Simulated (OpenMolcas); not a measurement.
**B3LYP/6-31G(d) (Cartesian functions) run of BH (SMILES [BH])**

Wanted: an optimisation with harmonic vibrations of BH. 

Program for the calculation: OpenMolcas 26.06.

**Experimental background.**

Huber and Herzberg, Constants of Diatomic Molecules quotes, for the gas: harmonic wavenumber 2366.9 cm⁻¹.

The results are compared with them further down.

### 1 The system as given

BH has 2 atoms, charge 0, and is taken as a singlet. SMILES: `[BH]`. The bond length is the measured one. The run starts from this shape.

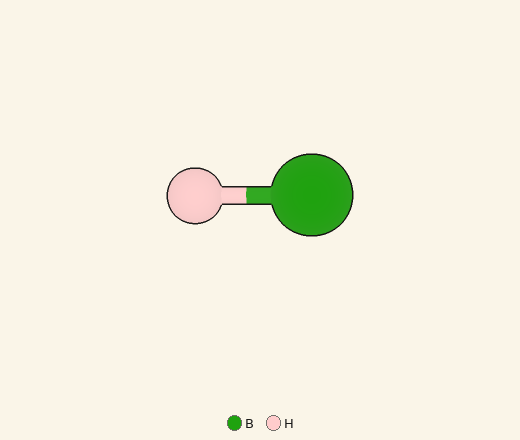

The structure, seen from a chosen angle (boron green, hydrogen pink).

### 2 An optimisation with harmonic vibrations at B3LYP/6-31G(d) (Cartesian functions)

Contents of job.input:

```
* BH Kohn-Sham DFT
>>> EXPORT MOLCAS_PRINT=2
&GATEWAY
BasLib
$CurrDir
Coord
2
angstrom
B        0.000000       0.000000       0.000000
H        0.000000       0.000000       1.232400
Basis
6-31Gs
Group
NoSym
>>> EXPORT MOLCAS_MAXITER=50
>>> Do While
&SEWARD
&SCF
KSDFT
B3LYP
PrOrbitals
0
&SLAPAF
>>> EndDo
>>> COPY $Project.Opt.xyz $CurrDir/final.xyz
>>> COPY $Project.slapaf.h5 $CurrDir/final.slapaf.h5
&MCKINLEY
```

The basis set 6-31G* is read from a file made from the Basis Set Exchange's data (not shown).

Launch:

```sh
$ export MOLCAS_MEM=1860
$ pymolcas job.input > job.log
```

The log of the run:

```text
--- Start Module: gateway ---
[...]
--- Stop Module: gateway /rc=_RC_ALL_IS_WELL_ ---
[...]
      Basis functions           17
[...]
       Convergence after   7 Iterations
[...]
::    Total KS-DFT energy                             -25.2878353506
[...]
 *              Molecular gradients               *
 **************************************************
  Irreducible representation: a
 ------------------------------------------------------------------------------------------
                              X                       Y                       Z
 ------------------------------------------------------------------------------------------
  B1               -4.24849856829025E-17   -7.79574126757210E-17    4.74390111233347E-03
  H2                4.24849856829025E-17    7.79574126757210E-17   -4.74390111233303E-03
 ------------------------------------------------------------------------------------------
[...]
 Geometry is converged in   3 iterations to a Minimum Structure
*****************************************************************************************************************
*****************************************************************************************************************
++ Geometry section
********************************************************************************
  Geometrical information of the final structure
********************************************************************************
  NOTE: on convergence the final predicted structure will be printed here.
  This is not identical to the structure printed in the head of the output.
 *********************************************************
[...]
       Convergence after   2 Iterations
[...]
::    Total KS-DFT energy                             -25.2878918544
[...]
      Total spin, S                                     0.0000000000
[...]
      Total electronic charge=    6.000000
      Total            charge=   -0.000000
[...]
      Dipole Moment (debye):
      Origin of the operator (angstrom)=    0.0000    0.0000    0.0981
                   X= -7.0494E-16               Y=  6.8037E-16               Z=  1.2851E+00           Total=  1.2851E+00
      Quadrupole Moment (debye*angstrom):
[...]
--- Start Module: alaska ---
[...]
--- Stop Module: alaska /rc=_RC_ALL_IS_WELL_ ---
--- Start Module: slapaf ---
[...]
     Frequency:      2335.08
[...]
        Frequency:         2335.08 cm-1
      ---------------------------------
[...]
--- Stop Module: slapaf /rc=_RC_ALL_IS_WELL_ ---
[...]
```

Run time: 11 s. Hardware: 1 thread of Arm Neoverse V1, shared host; peak memory 0.37 GiB.

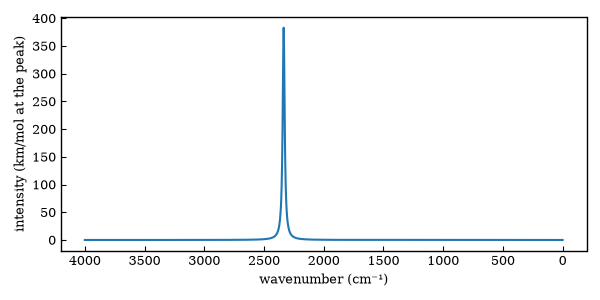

Harmonic infrared spectrum, unscaled, lines broadened by 10 cm⁻¹.

### 3 Summary of results

At B3LYP/6-31G* (Cartesian functions):

```
                                                           quantity             value
                                                       total energy      -25.28789 Eh
                                                      dipole moment            1.29 D
                                                        HOMO energy          -6.08 eV
                                                        LUMO energy          -2.04 eV
                                                      HOMO–LUMO gap           4.04 eV
                                                harmonic wavenumber         2335 cm⁻¹
                                                  zero-point energy       14.0 kJ/mol
ideal-gas entropy at 298.15 K and 1 atm (symmetry number 1 as used)  41.1 cal/(mol K)
```

What this shows: At the final geometry: Bond lengths: B1–H2 1.245 Å. The one mode is real, so the shape is a minimum at this level. The measured harmonic wavenumber is 2367 cm⁻¹ (Huber and Herzberg, Constants of Diatomic Molecules); the computed value is 32 cm⁻¹ (1.3 %) too low.
